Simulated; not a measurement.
# CH3Cl2MoNO: a few steps of dynamics

Aim: follow CH3Cl2MoNO for 50 steps with a Langevin thermostat (1000 K) and see how far bonds stretch and how energy moves between motion and potential.

The runs use an electronic-structure code, Gaussian basis; revPBE/def2-SVP.

1 further run of the same task is left out (for a known fault of the program). Runs told in other sessions of the task aren't counted.

**1. Structure used throughout**

The geometry comes from an earlier relaxation with PBE0-D4 in a triple-zeta def2 set; it is a stationary point, not always the lowest conformer. Mo takes the def2 core potential; no spin-orbit term is included.

SMILES `C[N]=[Mo](=[O])([Cl])[Cl]`, 9 atoms, charge 0, spin multiplicity 1.

Atoms are counted from 1 here; the program's logs count them from 0.

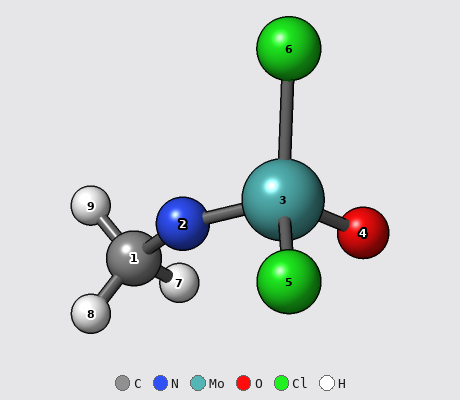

The structure; carbon grey, nitrogen blue, molybdenum teal, oxygen red, chlorine green, hydrogen white; atoms are numbered from 1 in the order of the file.

**2. The run**

in.yaml reads:

```yaml
crystal:
  periodic: [false, false, false]
  atoms:
    - {symbol: C, position_ang: [0.917238, -1.292312, -0.139602]}
    - {symbol: N, position_ang: [0.450323, 0.036117, 0.015171]}
    - {symbol: Mo, position_ang: [-0.838910, 1.156764, 0.121762]}
    - {symbol: O, position_ang: [-2.237218, 0.261559, -0.026402]}
    - {symbol: Cl, position_ang: [-0.631258, 2.593779, -1.616609]}
    - {symbol: Cl, position_ang: [-0.728725, 2.120774, 2.168378]}
    - {symbol: H, position_ang: [0.084079, -1.995711, -0.248553]}
    - {symbol: H, position_ang: [1.558359, -1.353544, -1.024493]}
    - {symbol: H, position_ang: [1.514610, -1.573825, 0.733149]}
basis:
  gaussian: {orbitals: def2-SVP}
hamiltonian: {xc: {name: revPBE}}
md: {timestep: 0.5 fs, n_steps: 50, ensemble: nvt_langevin, temperature: 1000, initial_velocities: maxwell_boltzmann, friction: 0.01, seed: 970}
```

Run with:

```console
dft run in.yaml --threads 4 --pin off --events-out ev --progress --plain --max-ram 11315MiB
```

Log:

```text
Functional definition: revPBE
  name "revPBE"
  cite "Zhang & Yang, Phys. Rev. Lett. 80, 890 (1998) doi:10.1103/PhysRevLett.80.890"
  cite "Perdew, Burke & Ernzerhof, Phys. Rev. Lett. 77, 3865 (1996) doi:10.1103/PhysRevLett.77.3865"
  parameter kappa = 1.245
  parameter beta = 0.06672455060314922
  exchange = pbe_x(kappa = kappa, mu = beta*pi^2/3)
  correlation = pbe_c(beta = beta)
1340 factors; their error is unknown
mean field evaluation 1: about -31495.6399 eV, gradient 9.3e1 eV
mean field evaluation 2: about -31173.8611 eV, gradient 3.2e2 eV
mean field evaluation 4: about -31497.6009 eV, gradient 9.0e1 eV
mean field evaluation 8: about -31513.5964 eV, gradient 5.9e0 eV
mean field evaluation 16: about -31513.5921 eV, gradient 1.0e-3 eV
mean field -31513.59210241 eV, -1158.1031490835 hartree, gradient 5.0e-5 eV, S^2 0.000000; 0 other end points of the search recorded, 0 dependent functions left out
the calculation of the forces begins
reference -31513.59218597 eV, -1158.1031521543 hartree; 36, 36 occupied and 88, 88 virtual orbitals, 1340 factors
md step     0: t =     0.00 fs  T =   888.9 K  F+E_penalty+E_count = -31513.59210241 eV  E_kin = 1.034080 eV  (33 SCF iters)
these checks for a lower state are left out or cut short: starts, cluster_reference, orbital_swaps, neighbouring_geometries, increment
1340 factors; their error is unknown
mean field -31513.57497392 eV, -1158.1025196231 hartree, gradient 1.9e-5 eV, S^2 0.000000; 0 other end points of the search recorded, 0 dependent functions left out
the calculation of the forces begins
reference -31513.57505740 eV, -1158.1025226911 hartree; 36, 36 occupied and 88, 88 virtual orbitals, 1340 factors
md step     1: t =     0.50 fs  T =   886.3 K  F+E_penalty+E_count = -31513.57497392 eV  E_kin = 1.031039 eV  (36 SCF iters)
these checks for a lower state are left out or cut short: starts, cluster_reference, orbital_swaps, neighbouring_geometries, increment
1340 factors; their error is unknown
mean field evaluation 32: about -31513.5314 eV, gradient 9.0e-5 eV
mean field -31513.53135171 eV, -1158.1009165366 hartree, gradient 1.9e-5 eV, S^2 0.000000; 0 other end points of the search recorded, 0 dependent functions left out
the calculation of the forces begins
reference -31513.53143511 eV, -1158.1009196016 hartree; 36, 36 occupied and 88, 88 virtual orbitals, 1340 factors
md step     2: t =     1.00 fs  T =   833.9 K  F+E_penalty+E_count = -31513.53135171 eV  E_kin = 0.970156 eV  (36 SCF iters)
[... from here on, the SCF cycles and remarks between the steps are left out ...]
md step     3: t =     1.50 fs  T =   756.2 K  F+E_penalty+E_count = -31513.47993128 eV  E_kin = 0.879743 eV  (36 SCF iters)
md step     4: t =     2.00 fs  T =   723.3 K  F+E_penalty+E_count = -31513.43558011 eV  E_kin = 0.841462 eV  (36 SCF iters)
md step     5: t =     2.50 fs  T =   662.1 K  F+E_penalty+E_count = -31513.40124650 eV  E_kin = 0.770277 eV  (36 SCF iters)
md step     6: t =     3.00 fs  T =   657.7 K  F+E_penalty+E_count = -31513.37649467 eV  E_kin = 0.765171 eV  (36 SCF iters)
md step     7: t =     3.50 fs  T =   612.8 K  F+E_penalty+E_count = -31513.36215390 eV  E_kin = 0.712934 eV  (36 SCF iters)
md step     8: t =     4.00 fs  T =   595.2 K  F+E_penalty+E_count = -31513.35596144 eV  E_kin = 0.692405 eV  (36 SCF iters)
md step     9: t =     4.50 fs  T =   592.2 K  F+E_penalty+E_count = -31513.35593046 eV  E_kin = 0.688953 eV  (36 SCF iters)
md step    10: t =     5.00 fs  T =   568.4 K  F+E_penalty+E_count = -31513.36273435 eV  E_kin = 0.661237 eV  (37 SCF iters)
md step    11: t =     5.50 fs  T =   568.9 K  F+E_penalty+E_count = -31513.37503584 eV  E_kin = 0.661833 eV  (37 SCF iters)
md step    12: t =     6.00 fs  T =   573.8 K  F+E_penalty+E_count = -31513.38952556 eV  E_kin = 0.667557 eV  (36 SCF iters)
md step    13: t =     6.50 fs  T =   595.2 K  F+E_penalty+E_count = -31513.40086911 eV  E_kin = 0.692469 eV  (37 SCF iters)
md step    14: t =     7.00 fs  T =   598.4 K  F+E_penalty+E_count = -31513.40255723 eV  E_kin = 0.696170 eV  (36 SCF iters)
md step    15: t =     7.50 fs  T =   573.8 K  F+E_penalty+E_count = -31513.39293246 eV  E_kin = 0.667508 eV  (37 SCF iters)
md step    16: t =     8.00 fs  T =   530.2 K  F+E_penalty+E_count = -31513.37835471 eV  E_kin = 0.616765 eV  (36 SCF iters)
md step    17: t =     8.50 fs  T =   502.4 K  F+E_penalty+E_count = -31513.36848065 eV  E_kin = 0.584424 eV  (36 SCF iters)
md step    18: t =     9.00 fs  T =   515.1 K  F+E_penalty+E_count = -31513.37498298 eV  E_kin = 0.599239 eV  (35 SCF iters)
md step    19: t =     9.50 fs  T =   533.8 K  F+E_penalty+E_count = -31513.39565241 eV  E_kin = 0.620958 eV  (37 SCF iters)
md step    20: t =    10.00 fs  T =   611.7 K  F+E_penalty+E_count = -31513.42640239 eV  E_kin = 0.711618 eV  (36 SCF iters)
md step    21: t =    10.50 fs  T =   677.1 K  F+E_penalty+E_count = -31513.45720279 eV  E_kin = 0.787745 eV  (36 SCF iters)
md step    22: t =    11.00 fs  T =   679.6 K  F+E_penalty+E_count = -31513.47294763 eV  E_kin = 0.790623 eV  (36 SCF iters)
md step    23: t =    11.50 fs  T =   662.1 K  F+E_penalty+E_count = -31513.46789674 eV  E_kin = 0.770196 eV  (37 SCF iters)
md step    24: t =    12.00 fs  T =   683.1 K  F+E_penalty+E_count = -31513.44156880 eV  E_kin = 0.794724 eV  (37 SCF iters)
md step    25: t =    12.50 fs  T =   598.5 K  F+E_penalty+E_count = -31513.40098476 eV  E_kin = 0.696261 eV  (36 SCF iters)
md step    26: t =    13.00 fs  T =   606.6 K  F+E_penalty+E_count = -31513.36292225 eV  E_kin = 0.705733 eV  (37 SCF iters)
md step    27: t =    13.50 fs  T =   621.2 K  F+E_penalty+E_count = -31513.33459339 eV  E_kin = 0.722712 eV  (36 SCF iters)
md step    28: t =    14.00 fs  T =   658.5 K  F+E_penalty+E_count = -31513.31894671 eV  E_kin = 0.766041 eV  (37 SCF iters)
md step    29: t =    14.50 fs  T =   687.6 K  F+E_penalty+E_count = -31513.31439779 eV  E_kin = 0.799876 eV  (37 SCF iters)
md step    30: t =    15.00 fs  T =   716.4 K  F+E_penalty+E_count = -31513.31264830 eV  E_kin = 0.833379 eV  (37 SCF iters)
md step    31: t =    15.50 fs  T =   722.3 K  F+E_penalty+E_count = -31513.30413155 eV  E_kin = 0.840263 eV  (37 SCF iters)
md step    32: t =    16.00 fs  T =   708.7 K  F+E_penalty+E_count = -31513.28680994 eV  E_kin = 0.824402 eV  (37 SCF iters)
md step    33: t =    16.50 fs  T =   679.9 K  F+E_penalty+E_count = -31513.26518443 eV  E_kin = 0.790904 eV  (36 SCF iters)
md step    34: t =    17.00 fs  T =   652.9 K  F+E_penalty+E_count = -31513.24625009 eV  E_kin = 0.759544 eV  (37 SCF iters)
md step    35: t =    17.50 fs  T =   614.7 K  F+E_penalty+E_count = -31513.22778761 eV  E_kin = 0.715067 eV  (37 SCF iters)
md step    36: t =    18.00 fs  T =   627.1 K  F+E_penalty+E_count = -31513.20700270 eV  E_kin = 0.729510 eV  (37 SCF iters)
md step    37: t =    18.50 fs  T =   597.3 K  F+E_penalty+E_count = -31513.18612203 eV  E_kin = 0.694897 eV  (37 SCF iters)
md step    38: t =    19.00 fs  T =   574.2 K  F+E_penalty+E_count = -31513.17028808 eV  E_kin = 0.668027 eV  (38 SCF iters)
md step    39: t =    19.50 fs  T =   538.7 K  F+E_penalty+E_count = -31513.16273350 eV  E_kin = 0.626706 eV  (36 SCF iters)
md step    40: t =    20.00 fs  T =   544.7 K  F+E_penalty+E_count = -31513.16973566 eV  E_kin = 0.633724 eV  (37 SCF iters)
md step    41: t =    20.50 fs  T =   575.2 K  F+E_penalty+E_count = -31513.19202455 eV  E_kin = 0.669205 eV  (37 SCF iters)
md step    42: t =    21.00 fs  T =   566.3 K  F+E_penalty+E_count = -31513.22394720 eV  E_kin = 0.658786 eV  (37 SCF iters)
md step    43: t =    21.50 fs  T =   623.2 K  F+E_penalty+E_count = -31513.25208017 eV  E_kin = 0.725006 eV  (36 SCF iters)
md step    44: t =    22.00 fs  T =   662.1 K  F+E_penalty+E_count = -31513.26704106 eV  E_kin = 0.770247 eV  (37 SCF iters)
md step    45: t =    22.50 fs  T =   706.5 K  F+E_penalty+E_count = -31513.25952422 eV  E_kin = 0.821864 eV  (37 SCF iters)
md step    46: t =    23.00 fs  T =   678.9 K  F+E_penalty+E_count = -31513.22701401 eV  E_kin = 0.789798 eV  (37 SCF iters)
md step    47: t =    23.50 fs  T =   594.4 K  F+E_penalty+E_count = -31513.18762673 eV  E_kin = 0.691526 eV  (38 SCF iters)
md step    48: t =    24.00 fs  T =   545.0 K  F+E_penalty+E_count = -31513.16028078 eV  E_kin = 0.634028 eV  (38 SCF iters)
md step    49: t =    24.50 fs  T =   554.0 K  F+E_penalty+E_count = -31513.16119188 eV  E_kin = 0.644457 eV  (38 SCF iters)
these checks for a lower state are left out or cut short: starts, cluster_reference, orbital_swaps, neighbouring_geometries, increment
1340 factors; their error is unknown
mean field evaluation 416: about -31513.2592 eV, gradient 1.2e0 eV
mean field -31513.19451656 eV, -1158.0885380733 hartree, gradient 1.2e-5 eV, S^2 0.000000; 0 other end points of the search recorded, 0 dependent functions left out
the calculation of the forces begins
reference -31513.19460020 eV, -1158.0885411469 hartree; 36, 36 occupied and 88, 88 virtual orbitals, 1340 factors
1340 factors; their error is unknown
mean field evaluation 448: about -31513.1945 eV, gradient 2.5e-5 eV
mean field -31513.19451656 eV, -1158.0885380733 hartree, gradient 2.4e-5 eV, S^2 0.000000; 1 other end points of the search recorded, 0 dependent functions left out
the calculation of the forces begins
reference -31513.19460020 eV, -1158.0885411469 hartree; 36, 36 occupied and 88, 88 virtual orbitals, 1340 factors
md step    50: t =    25.00 fs  T =   590.0 K  F+E_penalty+E_count = -31513.19451656 eV  E_kin = 0.686409 eV  (37 SCF iters)
Total energy: -31513.19460020 eV, -1158.0885411469 hartree
Atom 0 at     0.972921    -1.255579    -0.358666 Å, force    -3.574686     0.663668     0.723330 eV/Å
Atom 1 at     0.490475     0.063475     0.116608 Å, force     0.037432    -1.120039    -0.728070 eV/Å
Atom 2 at    -0.891514     1.128256     0.174871 Å, force     0.390633     0.166289    -2.195163 eV/Å
Atom 3 at    -2.235794     0.230832    -0.386341 Å, force     0.405377     0.234544     0.822281 eV/Å
Atom 4 at    -0.568365     2.756798    -1.541085 Å, force    -0.040201    -0.660519     0.768643 eV/Å
Atom 5 at    -0.651281     2.076539     2.207299 Å, force    -0.415666     0.305215     0.917290 eV/Å
Atom 6 at     0.064284    -1.966789    -0.550393 Å, force     1.231383     0.721967     0.631628 eV/Å
Atom 7 at     1.401428    -1.127483    -1.308403 Å, force     1.087955     0.456701    -2.057153 eV/Å
Atom 8 at     1.716912    -1.633675     0.302272 Å, force     0.877773    -0.767826     1.117213 eV/Å
Dipole moment:     0.347586    -0.546449     0.035899 e Å
```

Run time: 85 s. Hardware: 4 threads of Intel Xeon Platinum 8488C, shared host.

**3. Frames and traces**

One row in 4; energies are counted from the first frame:

```tsv
time (fs)	T (K)	potential (meV)	C1–H7 (Å)
0.0	889	0.0	1.096
2.0	723	156.5	1.188
4.0	595	236.1	1.204
6.0	574	202.6	1.145
8.0	530	213.7	1.057
10.0	612	165.7	1.049
12.0	683	150.5	1.116
14.0	658	273.2	1.185
16.0	709	305.3	1.184
18.0	627	385.1	1.119
20.0	545	422.4	1.055
22.0	662	325.1	1.067
24.0	545	431.8	1.145
```

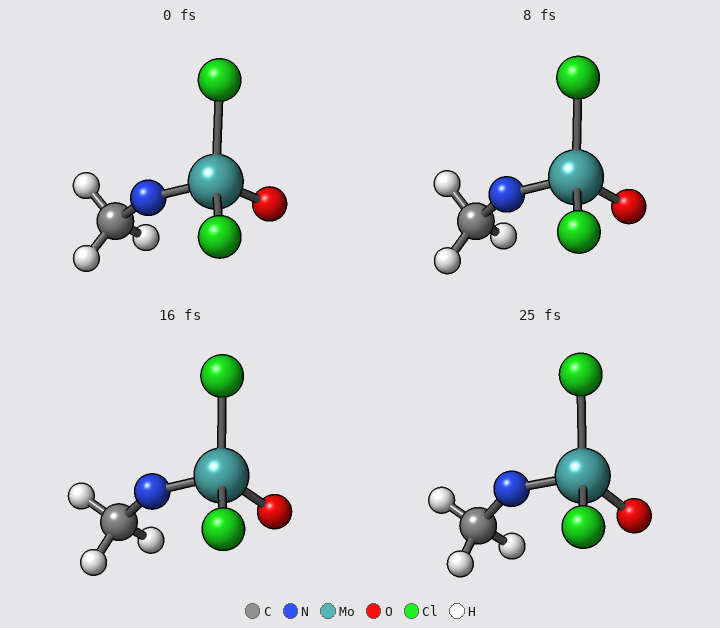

Four frames; sticks are those of the first frame.

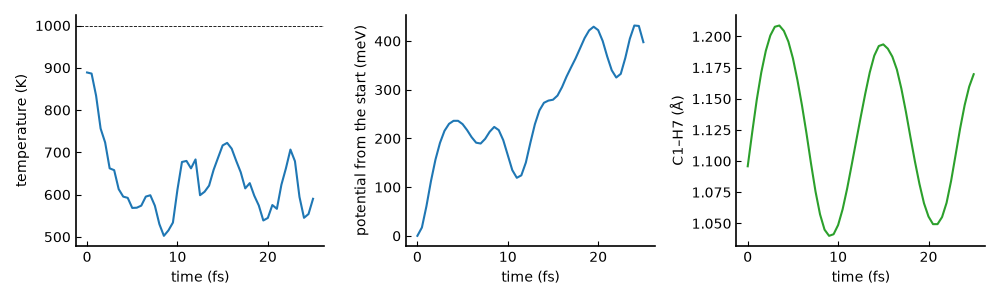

Temperature (the set value dashed), potential energy and the bond that swings most.

Positions (Å) and forces (eV/Å) at 25.0 fs:

```xyz
9

C     0.973   -1.256   -0.359   -3.575    0.664    0.723
N     0.490    0.063    0.117    0.037   -1.120   -0.728
Mo   -0.892    1.128    0.175    0.391    0.166   -2.195
O    -2.236    0.231   -0.386    0.405    0.235    0.822
Cl   -0.568    2.757   -1.541   -0.040   -0.661    0.769
Cl   -0.651    2.077    2.207   -0.416    0.305    0.917
H     0.064   -1.967   -0.550    1.231    0.722    0.632
H     1.401   -1.127   -1.308    1.088    0.457   -2.057
H     1.717   -1.634    0.302    0.878   -0.768    1.117
```

**4. Results**

| quantity | value |
| --- | --- |
| length | 50 steps of 0.5 fs |
| temperature, first and last frame | 889, 590 K |
| temperature, second half | mean 625 K, from 539 to 722 K |
| swing of the potential | 432 meV |
| range of C1–H7 | 1.040 to 1.209 Å |

From 889 K at the start the temperature swings between 502 and 889 K: with 9 atoms it has no steady value yet; energy flows between kinetic and potential parts, and any thermostat adds or takes heat. The first value differs from the one set because the log counts other degrees of freedom than the draw of velocities did. C1–H7 swings most, by 0.17 Å; no bond breaks. A run of 25 fs gives no averages.
